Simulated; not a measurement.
# Magnetic order in a calculation of BaCoS₂

BaCoS₂ in the tetragonal space group P4/nmm. Collinear spins, PBEsol+U. Red arrows stand for moments up, blue ones for moments down; the arrows' direction in space is only a way to draw them. Other atoms are drawn small. Thin lines mark a cell that repeats in the calculation.

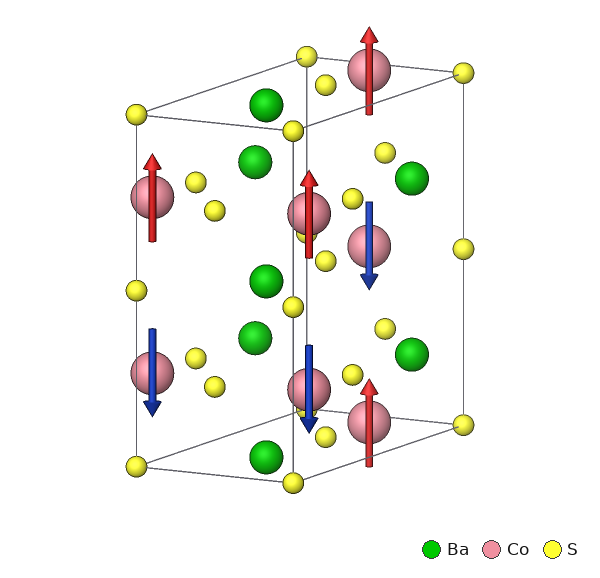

The Co atoms carry 2.24 μB each, as the program attributes them to the atoms. Counted once each, as many moments point up as down, so the order is antiferromagnetic; the picture shows some atoms more than once. Seen from any one Co atom, of the 4 Co at 3.64 Å, 2 are parallel and 2 antiparallel; of the 4 Co at 4.57 Å, 2 are parallel and 2 antiparallel; all four Co at 6.46 Å are antiparallel. Whether this order is the lowest in energy takes runs of other orders to tell.

The run (SCF, PBEsol+U, spin-polarised, BaCoS2, 16 atoms, k-mesh 8×4×4, cutoff 420 eV) took 3.9 min on 4 threads of Arm Neoverse V1, shared host.
